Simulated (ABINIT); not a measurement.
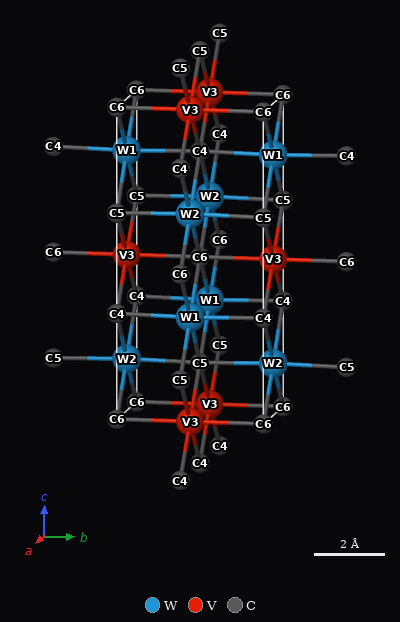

The structure (ball-and-stick view of the cell 2 times as large as that of the calculation, set on its symmetry axes, seen slightly off an axis; bonded neighbours outside the cell are drawn too; atoms are numbered from 1 in the order of the input).

Single-point calculation, with input and output: VW$_{2}$C$_{3}$ (part 1 of 3)

System: VW$_{2}$C$_{3}$ (6 atoms in the cell).
Method: Kohn-Sham DFT of a periodic cell, PBEsol, JTH PAW PBE v2.0, spin-polarised (ABINIT 10.8.3).

The structure derives from a Materials Project entry.

### The input
```
# Pseudopotentials
pp_dirpath "./"
pseudos "W.GGA_PBE-JTH.xml, V.GGA_PBE-JTH.xml, C.GGA_PBE-JTH.xml"

# Structure
acell 3*1.0
rprim
    -2.8808591311     4.0854556006     8.6644490835
     2.8808591311    -4.0854556006     8.6644490835
     2.8808591311     4.0854556006    -8.6644490835
ntypat 3
znucl 74 23 6
natom 6
typat 1 1 2 3 3 3
xred
     0.8340170000     0.3340170000     0.5000000000
     0.1659830000     0.6659830000     0.5000000000
     0.5000000000     0.0000000000     0.5000000000
     0.3390390000     0.3390390000     0.0000000000
     0.6609610000     0.6609610000     0.0000000000
     0.0000000000     0.0000000000     0.0000000000
chkprim 0
chksymtnons 0
tolsym 1.0e-6

# Plane-wave basis
ecut 19.0
pawecutdg 38.0
pawxcdev 0

# k points
kptopt 1
ngkpt 11 11 11
nshiftk 1
shiftk 0.0 0.0 0.0

# Exchange and correlation
ixc -116133

# Bands and occupations
nband 33
occopt 3
tsmear 0.00183747

# Spin
nsppol 2
spinat
     0.0000000000     0.0000000000     0.0000000000
     0.0000000000     0.0000000000     0.0000000000
     0.0000000000     0.0000000000     5.0000000000
     0.0000000000     0.0000000000     0.0000000000
     0.0000000000     0.0000000000     0.0000000000
     0.0000000000     0.0000000000     0.0000000000

# SCF cycle
nstep 100
tolvrs 1.0e-9

# Output
iomode 3
prtwf 0
prtden 0
prteig 0
prtebands 0
```

Hardware: 4 threads of AMD EPYC (Zen 3), 189 GiB of memory available, shared host.

Command:
```bash
mpirun --bind-to none -np 4 abinit run.abi > log 2>&1
```

### The program's output
```
.Version 10.8.3 of ABINIT
 Symmetries : space group Im m m (# 71); Bravais oI (body-center ortho.)
================================================================================
 Values of the parameters that define the memory need of the present run
     intxc =       0    ionmov =       0      iscf =      17    lmnmax =      18
     lnmax =       6     mgfft =      40  mpssoang =       3    mqgrid =    3001
     natom =       6  nloc_mem =       2    nspden =       2   nspinor =       1
    nsppol =       2      nsym =       8    n1xccc =       1    ntypat =       3
    occopt =       3   xclevel =       2
       mpw =        1632          nfft =       64000          nkpt =         216
Pmy_natom=         2
 PAW method is used; the additional fine FFT grid is defined by:
   mgfftf=        60    nfftf =    216000
================================================================================
================================================================================

--------------------------------------------------------------------------------
------------- Echo of variables that govern the present computation ------------
--------------------------------------------------------------------------------
 -outvars: echo values of preprocessed input variables --------
            acell      1.0000000000E+00  1.0000000000E+00  1.0000000000E+00 Bohr
              amu      1.83850000E+02  5.09415000E+01  1.20110000E+01
          chkprim           0
      chksymtnons           0
             ecut      1.90000000E+01 Hartree
                       outvar_i_n : Printing only first  50 k-points.
              ixc     -116133
                       outvar_i_n : Printing only first  50 k-points.
         kptrlatt       11    0    0      0   11    0      0    0   11
          kptrlen      6.33789009E+01
            natom           6
            nband          33
            ngfft          40      40      40
          ngfftdg          60      60      60
             nkpt         216
           nspden           2
           nsppol           2
            nstep         100
             nsym           8
           ntypat           3
                       prtocc : prtvol=0, do not print more k-points.
                       1.000000  1.000000  1.000000  1.000000  1.000000  1.000000
                       1.000000  1.000000  1.000000  1.000000  1.000000  1.000000
                       1.000000  1.000000  1.000000  1.000000  1.000000  1.000000
                       1.000000  1.000000  1.000000  1.000000  1.000000  1.000000
                       1.000000  1.000000  1.000000  0.000000  0.000000  0.000000
                       0.000000  0.000000  0.000000
                       1.000000  1.000000  1.000000  1.000000  1.000000  1.000000
                       1.000000  1.000000  1.000000  1.000000  1.000000  1.000000
                       1.000000  1.000000  1.000000  1.000000  1.000000  1.000000
                       1.000000  1.000000  1.000000  1.000000  1.000000  1.000000
                       1.000000  1.000000  1.000000  0.000000  0.000000  0.000000
                       0.000000  0.000000  0.000000
                       1.000000  1.000000  1.000000  1.000000  1.000000  1.000000
                       1.000000  1.000000  1.000000  1.000000  1.000000  1.000000
                       1.000000  1.000000  1.000000  1.000000  1.000000  1.000000
                       1.000000  1.000000  1.000000  1.000000  1.000000  1.000000
                       1.000000  1.000000  1.000000  0.000000  0.000000  0.000000
                       0.000000  0.000000  0.000000
                       1.000000  1.000000  1.000000  1.000000  1.000000  1.000000
                       1.000000  1.000000  1.000000  1.000000  1.000000  1.000000
                       1.000000  1.000000  1.000000  1.000000  1.000000  1.000000
                       1.000000  1.000000  1.000000  1.000000  1.000000  1.000000
                       1.000000  1.000000  1.000000  0.000000  0.000000  0.000000
                       0.000000  0.000000  0.000000
                       1.000000  1.000000  1.000000  1.000000  1.000000  1.000000
                       1.000000  1.000000  1.000000  1.000000  1.000000  1.000000
                       1.000000  1.000000  1.000000  1.000000  1.000000  1.000000
                       1.000000  1.000000  1.000000  1.000000  1.000000  1.000000
                       1.000000  1.000000  1.000000  0.000000  0.000000  0.000000
                       0.000000  0.000000  0.000000
                       1.000000  1.000000  1.000000  1.000000  1.000000  1.000000
                       1.000000  1.000000  1.000000  1.000000  1.000000  1.000000
                       1.000000  1.000000  1.000000  1.000000  1.000000  1.000000
                       1.000000  1.000000  1.000000  1.000000  1.000000  1.000000
                       1.000000  1.000000  1.000000  0.000000  0.000000  0.000000
                       0.000000  0.000000  0.000000
                       1.000000  1.000000  1.000000  1.000000  1.000000  1.000000
                       1.000000  1.000000  1.000000  1.000000  1.000000  1.000000
                       1.000000  1.000000  1.000000  1.000000  1.000000  1.000000
                       1.000000  1.000000  1.000000  1.000000  1.000000  1.000000
                       1.000000  1.000000  1.000000  0.000000  0.000000  0.000000
                       0.000000  0.000000  0.000000
                       1.000000  1.000000  1.000000  1.000000  1.000000  1.000000
                       1.000000  1.000000  1.000000  1.000000  1.000000  1.000000
                       1.000000  1.000000  1.000000  1.000000  1.000000  1.000000
                       1.000000  1.000000  1.000000  1.000000  1.000000  1.000000
                       1.000000  1.000000  1.000000  0.000000  0.000000  0.000000
                       0.000000  0.000000  0.000000
                       1.000000  1.000000  1.000000  1.000000  1.000000  1.000000
                       1.000000  1.000000  1.000000  1.000000  1.000000  1.000000
                       1.000000  1.000000  1.000000  1.000000  1.000000  1.000000
                       1.000000  1.000000  1.000000  1.000000  1.000000  1.000000
                       1.000000  1.000000  1.000000  0.000000  0.000000  0.000000
                       0.000000  0.000000  0.000000
                       1.000000  1.000000  1.000000  1.000000  1.000000  1.000000
                       1.000000  1.000000  1.000000  1.000000  1.000000  1.000000
                       1.000000  1.000000  1.000000  1.000000  1.000000  1.000000
                       1.000000  1.000000  1.000000  1.000000  1.000000  1.000000
                       1.000000  1.000000  1.000000  0.000000  0.000000  0.000000
                       0.000000  0.000000  0.000000
                       1.000000  1.000000  1.000000  1.000000  1.000000  1.000000
                       1.000000  1.000000  1.000000  1.000000  1.000000  1.000000
                       1.000000  1.000000  1.000000  1.000000  1.000000  1.000000
                       1.000000  1.000000  1.000000  1.000000  1.000000  1.000000
                       1.000000  1.000000  1.000000  0.000000  0.000000  0.000000
                       0.000000  0.000000  0.000000
                       1.000000  1.000000  1.000000  1.000000  1.000000  1.000000
                       1.000000  1.000000  1.000000  1.000000  1.000000  1.000000
                       1.000000  1.000000  1.000000  1.000000  1.000000  1.000000
                       1.000000  1.000000  1.000000  1.000000  1.000000  1.000000
                       1.000000  1.000000  1.000000  0.000000  0.000000  0.000000
                       0.000000  0.000000  0.000000
                       1.000000  1.000000  1.000000  1.000000  1.000000  1.000000
                       1.000000  1.000000  1.000000  1.000000  1.000000  1.000000
                       1.000000  1.000000  1.000000  1.000000  1.000000  1.000000
                       1.000000  1.000000  1.000000  1.000000  1.000000  1.000000
                       1.000000  1.000000  1.000000  0.000000  0.000000  0.000000
                       0.000000  0.000000  0.000000
                       1.000000  1.000000  1.000000  1.000000  1.000000  1.000000
                       1.000000  1.000000  1.000000  1.000000  1.000000  1.000000
                       1.000000  1.000000  1.000000  1.000000  1.000000  1.000000
                       1.000000  1.000000  1.000000  1.000000  1.000000  1.000000
                       1.000000  1.000000  1.000000  0.000000  0.000000  0.000000
                       0.000000  0.000000  0.000000
                       1.000000  1.000000  1.000000  1.000000  1.000000  1.000000
                       1.000000  1.000000  1.000000  1.000000  1.000000  1.000000
                       1.000000  1.000000  1.000000  1.000000  1.000000  1.000000
                       1.000000  1.000000  1.000000  1.000000  1.000000  1.000000
                       1.000000  1.000000  1.000000  0.000000  0.000000  0.000000
                       0.000000  0.000000  0.000000
                       1.000000  1.000000  1.000000  1.000000  1.000000  1.000000
                       1.000000  1.000000  1.000000  1.000000  1.000000  1.000000
                       1.000000  1.000000  1.000000  1.000000  1.000000  1.000000
                       1.000000  1.000000  1.000000  1.000000  1.000000  1.000000
                       1.000000  1.000000  1.000000  0.000000  0.000000  0.000000
                       0.000000  0.000000  0.000000
                       1.000000  1.000000  1.000000  1.000000  1.000000  1.000000
                       1.000000  1.000000  1.000000  1.000000  1.000000  1.000000
                       1.000000  1.000000  1.000000  1.000000  1.000000  1.000000
                       1.000000  1.000000  1.000000  1.000000  1.000000  1.000000
                       1.000000  1.000000  1.000000  0.000000  0.000000  0.000000
                       0.000000  0.000000  0.000000
                       1.000000  1.000000  1.000000  1.000000  1.000000  1.000000
                       1.000000  1.000000  1.000000  1.000000  1.000000  1.000000
                       1.000000  1.000000  1.000000  1.000000  1.000000  1.000000
                       1.000000  1.000000  1.000000  1.000000  1.000000  1.000000
                       1.000000  1.000000  1.000000  0.000000  0.000000  0.000000
                       0.000000  0.000000  0.000000
                       1.000000  1.000000  1.000000  1.000000  1.000000  1.000000
                       1.000000  1.000000  1.000000  1.000000  1.000000  1.000000
                       1.000000  1.000000  1.000000  1.000000  1.000000  1.000000
                       1.000000  1.000000  1.000000  1.000000  1.000000  1.000000
                       1.000000  1.000000  1.000000  0.000000  0.000000  0.000000
                       0.000000  0.000000  0.000000
                       1.000000  1.000000  1.000000  1.000000  1.000000  1.000000
                       1.000000  1.000000  1.000000  1.000000  1.000000  1.000000
                       1.000000  1.000000  1.000000  1.000000  1.000000  1.000000
                       1.000000  1.000000  1.000000  1.000000  1.000000  1.000000
                       1.000000  1.000000  1.000000  0.000000  0.000000  0.000000
                       0.000000  0.000000  0.000000
                       1.000000  1.000000  1.000000  1.000000  1.000000  1.000000
                       1.000000  1.000000  1.000000  1.000000  1.000000  1.000000
                       1.000000  1.000000  1.000000  1.000000  1.000000  1.000000
                       1.000000  1.000000  1.000000  1.000000  1.000000  1.000000
                       1.000000  1.000000  1.000000  0.000000  0.000000  0.000000
                       0.000000  0.000000  0.000000
                       1.000000  1.000000  1.000000  1.000000  1.000000  1.000000
                       1.000000  1.000000  1.000000  1.000000  1.000000  1.000000
                       1.000000  1.000000  1.000000  1.000000  1.000000  1.000000
                       1.000000  1.000000  1.000000  1.000000  1.000000  1.000000
                       1.000000  1.000000  1.000000  0.000000  0.000000  0.000000
                       0.000000  0.000000  0.000000
                       1.000000  1.000000  1.000000  1.000000  1.000000  1.000000
                       1.000000  1.000000  1.000000  1.000000  1.000000  1.000000
                       1.000000  1.000000  1.000000  1.000000  1.000000  1.000000
                       1.000000  1.000000  1.000000  1.000000  1.000000  1.000000
                       1.000000  1.000000  1.000000  0.000000  0.000000  0.000000
                       0.000000  0.000000  0.000000
                       1.000000  1.000000  1.000000  1.000000  1.000000  1.000000
                       1.000000  1.000000  1.000000  1.000000  1.000000  1.000000
                       1.000000  1.000000  1.000000  1.000000  1.000000  1.000000
                       1.000000  1.000000  1.000000  1.000000  1.000000  1.000000
                       1.000000  1.000000  1.000000  0.000000  0.000000  0.000000
                       0.000000  0.000000  0.000000
                       1.000000  1.000000  1.000000  1.000000  1.000000  1.000000
                       1.000000  1.000000  1.000000  1.000000  1.000000  1.000000
                       1.000000  1.000000  1.000000  1.000000  1.000000  1.000000
                       1.000000  1.000000  1.000000  1.000000  1.000000  1.000000
                       1.000000  1.000000  1.000000  0.000000  0.000000  0.000000
                       0.000000  0.000000  0.000000
                       1.000000  1.000000  1.000000  1.000000  1.000000  1.000000
                       1.000000  1.000000  1.000000  1.000000  1.000000  1.000000
                       1.000000  1.000000  1.000000  1.000000  1.000000  1.000000
                       1.000000  1.000000  1.000000  1.000000  1.000000  1.000000
                       1.000000  1.000000  1.000000  0.000000  0.000000  0.000000
                       0.000000  0.000000  0.000000
                       1.000000  1.000000  1.000000  1.000000  1.000000  1.000000
                       1.000000  1.000000  1.000000  1.000000  1.000000  1.000000
                       1.000000  1.000000  1.000000  1.000000  1.000000  1.000000
                       1.000000  1.000000  1.000000  1.000000  1.000000  1.000000
```

Cost: the PBEsol single point behind this (6 atoms in its input) took 32 min of wall time on 4 MPI ranks of AMD EPYC (Zen 3). The machine was shared, so the time is rough.
